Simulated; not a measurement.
Single-point calculation of NbRu

- system: NbRu (6 atoms in the cell)
- method: DFT PBE, scalar-relativistic, plane waves, PAW, no spin polarisation

The structure derives from an entry of the Crystallography Open Database. It belongs to a series of runs on one base structure; here: the reference on a denser mesh. Figures and captions count atoms from 1; the log counts them from 0 in places.

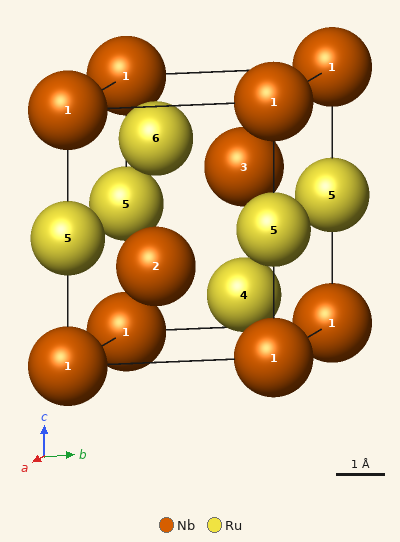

*The structure as given in the input (spheres-only view of the cell of the calculation, seen slightly off an axis; atoms are numbered from 1 in the order of the input).*

Summary

| quantity | value |
| --- | --- |
| outcome | converged |
| space group (tolerance 0.01 Å) | Pm-3m (221) |
| electrons treated | 87 |
| free energy | −31293.9303 eV |
| Fermi energy | 20.762 eV |
| gap on the k-point mesh | none (metallic) |
| pressure | −0.02 GPa |
| largest force (length of the vector) | under 0.001 eV/Å |
| hardware | 2 threads of Intel Xeon (Granite Rapids), 192 GiB of memory available, shared host |
| wall time | 35 s (CPU time 67 s) |
| peak memory | 1.7 GiB |

The input
```yaml
crystal:
  lattice:
    - [4.4877476712, 0.0, 0.0]
    - [-2.2438738356, 3.886503489, 0.0]
    - [0.0, 0.0, 5.4963459444]
  atoms:
    - { symbol: Nb, position: [0.0, 0.0, 0.0] }
    - { symbol: Nb, position: [0.6666666667, 0.3333333333, 0.3333333333] }
    - { symbol: Nb, position: [0.3333333333, 0.6666666667, 0.6666666667] }
    - { symbol: Ru, position: [0.3333333333, 0.6666666667, 0.1666666667] }
    - { symbol: Ru, position: [1.0, 1.0, 0.5] }
    - { symbol: Ru, position: [0.6666666667, 0.3333333333, 0.8333333333] }
basis:
  ecutwfc: 420
kpoints:
  mp_grid: { grid: [21, 21, 12] }
hamiltonian:
  xc: pbe
scf:
  occupations: { method: gaussian, width: 0.1 }
output:
  forces: true
  stress: true
  eigenvalues: true
```

Run as:
```bash
dft run input.yaml --threads 2 --pin off --max-ram 5120MiB --backend cpu --events-out ev --progress --plain --runs-dir out
```

What the program printed
```
Engine: dft, x86_64-unknown-linux-gnu
Pseudopotentials: kind: paw
Pseudopotential: Nb, paw, valence charge 13, recommended cutoff 420 eV (normal), Nb.paw
Pseudopotential: Ru, paw, valence charge 16, recommended cutoff 420 eV (normal), Ru.paw
Functional definition: PBE
  parameter kappa = 0.804
  parameter beta = 0.06672455060314922
  exchange = pbe_x(kappa = kappa, mu = beta*pi^2/3)
  correlation = pbe_c(beta = beta)
Crystal: 6 atoms, lattice volume = 95.865 Å³
Basis set: ecut = 420 eV, 1873 PW (Γ), exchange–correlation on 60×60×80 points (8 copies of the dense FFT grid, shifted against one another)
Bands: 53, of which v1, the nominal top of the filled ones, is band 44 counted from 1 (43 counted from 0)
Symmetry: 36 space group operations
Space group: Pm-3m (ITA 221), of the structure as read, at distance tolerance 4.6e-5 Å
k-points: 521 of 5292
Non-local potential: Nb, projectors of the file, l = 0: 3, l = 1: 2, l = 2: 2, l = 3: 1
Non-local potential: Ru, projectors of the file, l = 0: 3, l = 1: 2, l = 2: 2, l = 3: 1
PAW form: soft (Blöchl's): semilocal exchange-correlation on the pseudo side does not see the compensation charge
PAW one-centre angular grid: Nb, 590 points (default); XC on 64 Gauss nodes
PAW one-centre angular grid: Ru, 590 points (default); XC on 64 Gauss nodes
Initial density: superposition of atomic densities (neutral atoms: chi_scale 0, normalization atom), corrected by the library's trained network
Initial wavefunctions: pseudopotential atomic-orbital guess
Functional: x = pbe(κ = 0.804, μ = 0.2195149727645171), c = pbe(β = 0.06672455060314922)
SCF iter   1: F=—  HF=-31293.927185 eV  |F-HF|=—  |Δ(HF+E_count)|=         —  Δρ=3.44e-3  dr2=7.38e-3  ethr=1.77e-3  ⟨swp⟩=4.8  Hψ=83586  notcnv=0
preconditioner: auto → Kerker (q_TF=auto, 2.685 Å⁻¹)  [metal: Δε(μ)=0.001 eV  Ē_g=4.244 eV  σ=0.100 eV  W_gap=0.01  n_scr=22 (ndim 8)  ℏωp=23.7 eV  f_vac=0.000  D(μ)=10.39/eV (n_scr^D=156)]
SCF iter   2: F=—  HF=-31293.930198 eV  |F-HF|=—  |Δ(HF+E_count)|=   3.01e-3  Δρ=2.02e-3  dr2=2.51e-3  ethr=8.48e-6  ⟨swp⟩=2.1  Hψ=49430  notcnv=0
SCF iter   3: F=—  HF=-31293.930329 eV  |F-HF|=—  |Δ(HF+E_count)|=   1.31e-4  Δρ=1.76e-4  dr2=1.68e-5  ethr=2.89e-6  ⟨swp⟩=2.0  Hψ=30620  notcnv=0
SCF iter   4: F=—  HF=-31293.930332 eV  |F-HF|=—  |Δ(HF+E_count)|=   3.58e-6  Δρ=6.22e-5  dr2=2.99e-6  ethr=1.93e-8  ⟨swp⟩=2.0  Hψ=48904  notcnv=0
SCF iter   5: F=—  HF=-31293.930333 eV  |F-HF|=—  |Δ(HF+E_count)|=   4.86e-7  Δρ=1.33e-5  dr2=1.10e-7  ethr=3.44e-9  ⟨swp⟩=2.0  Hψ=33134  notcnv=0
SCF iter   6: F=-31293.930333 eV  HF=-31293.930333 eV  |F-HF|=5.24e-9  |Δ(HF+E_count)|=   2.54e-8  Δρ=2.86e-6  dr2=8.68e-9  ethr=1.15e-10  ⟨swp⟩=5.9  Hψ=82613  notcnv=0
SCF 1 converged in 6 iterations: F = -31293.930333 eV  dr2 = 8.68e-9
  greatest PAW one-centre occupation: 0.998 electrons in one spin orbital (limit 2), on the Nb atom at site 2 (counted from 0), in its partial waves of l = 0
SCF converged after 6 iterations
Free energy (F): -31293.930333 eV
Harris-Foulkes:  -31293.930333 eV  (|F-HF|=5.24e-9)
Internal energy: -31293.878482 eV  (E = F + TS)
E sigma→0 (E₀):  -31293.904407 eV
Entropy (-TS):   -0.051851 eV (-8.642 meV/atom)
Fermi energy:    20.761816 eV
--- Per-component energies (eV) ---
  E_band       = -438.324498
  E_kinetic    = 2727.766944
  E_local      = -6249.619292  (includes V_loc(G=0)·N_el)
  E_nonlocal   = 1386.265320
  E_hartree    = 2021.580181
  E_xc         = -1099.058826
  E_vxc        = -1357.395175  (∫ρ·V_xc dr)
  E_paw        = -19602.360220  (= ΣΔE_a)
  E_vpaw       = -988.504685  (= ΣTr[D̂ρ^β])
  E_aug_tail   = -0.000533  (compensation charges beyond the density's cutoff)
  E_ewald      = -10478.452056
  E_smearing   = -0.051851  (= −TS)
  E_closure    = -0.000000  (closes the sum)
  Σ components = -31293.930333   (vs F -31293.930333, Δ=0.00e0)
--- Forces (eV/Å), atoms counted from 1 ---
  atom   1  Nb     0.00000000     0.00000000     0.00000000
  atom   2  Nb    -0.00000000    -0.00000000     0.00000000
  atom   3  Nb     0.00000000     0.00000000     0.00000000
  atom   4  Ru     0.00000000     0.00000000     0.00000000
  atom   5  Ru    -0.00000000     0.00000000     0.00000000
  atom   6  Ru     0.00000000     0.00000000     0.00000000
  max |Σ_I F_I| component: 1.14e-26 eV/Å
--- Stress (GPa, compression-positive) ---
        0.007593       0.000000       0.000000
        0.000000       0.007593       0.000000
        0.000000       0.000000      -0.063048
  P = ⅓ Tr σ = -0.0160 GPa (-0.160 kbar)
--- Band table (eV; the first three rows and the last of 521) ---
  k-point 0: bands = ["-52.3398", "-52.3240", "-52.3240", "-34.8202", "-34.7531", "-34.7531", "-22.3762", "-22.3762", "-22.3746", "-22.3746", "-22.3746", "-22.3746", "-22.3133", "-22.3131", "-22.3131", "-10.9373", "-10.9373", "-10.9373", "-10.9373", "-10.9265", "-10.9265", "-10.6977", "-10.6977", "-10.6975", "13.1893", "15.0496", "15.0496", "16.4605", "16.4605", "17.0693", "17.0693", "17.0693", "17.0693", "17.4582", "17.4582", "17.7971", "17.7971", "17.7971", "17.7971", "18.4629", "18.4629", "18.4629", "21.2218", "21.2218", "21.2218", "21.2218", "21.5858", "21.5858", "22.8592", "22.8592", "22.8592", "22.8592", "24.1545"]
  k-point 1: bands = ["-52.3397", "-52.3256", "-52.3225", "-34.8196", "-34.7607", "-34.7462", "-22.3826", "-22.3800", "-22.3800", "-22.3686", "-22.3686", "-22.3682", "-22.3138", "-22.3138", "-22.3133", "-10.9607", "-10.9607", "-10.9480", "-10.9116", "-10.9116", "-10.9060", "-10.7018", "-10.7001", "-10.7001", "13.2391", "15.0822", "15.0822", "16.4315", "16.6026", "17.0563", "17.0563", "17.0829", "17.1219", "17.1219", "17.6123", "17.6123", "17.7703", "17.9197", "17.9197", "18.4467", "18.4467", "18.5035", "21.0436", "21.0436", "21.4021", "21.4021", "21.5685", "21.5685", "22.5900", "22.5900", "23.1610", "23.1610", "23.9316"]
  k-point 2: bands = ["-52.3392", "-52.3273", "-52.3213", "-34.8179", "-34.7689", "-34.7402", "-22.3873", "-22.3846", "-22.3846", "-22.3620", "-22.3620", "-22.3589", "-22.3157", "-22.3157", "-22.3135", "-10.9810", "-10.9810", "-10.9695", "-10.8865", "-10.8844", "-10.8844", "-10.7142", "-10.7072", "-10.7072", "13.3859", "15.1790", "15.1790", "16.5133", "16.5916", "16.9358", "17.0809", "17.0809", "17.2058", "17.2058", "17.3792", "17.3792", "17.9796", "17.9796", "17.9875", "18.3974", "18.3974", "18.6218", "20.8842", "20.8842", "21.5231", "21.5231", "21.5498", "21.5498", "22.4021", "22.4021", "23.3595", "23.4609", "23.4609"]
  k-point 520: bands = ["-52.3291", "-52.3291", "-52.3291", "-34.7781", "-34.7781", "-34.7781", "-22.4059", "-22.4059", "-22.4059", "-22.3269", "-22.3269", "-22.3269", "-22.3220", "-22.3220", "-22.3220", "-11.0587", "-11.0587", "-11.0587", "-10.7752", "-10.7752", "-10.7752", "-10.7553", "-10.7553", "-10.7553", "16.3780", "16.3780", "16.3780", "16.3883", "16.3883", "16.3883", "17.0170", "17.0170", "17.0170", "17.4349", "17.4349", "17.4349", "18.1310", "18.1310", "18.1310", "18.6900", "18.6900", "18.6900", "20.4679", "20.4679", "20.4679", "20.8996", "20.8996", "20.8996", "21.1663", "21.1663", "21.1663", "23.3944", "23.3944"]
```
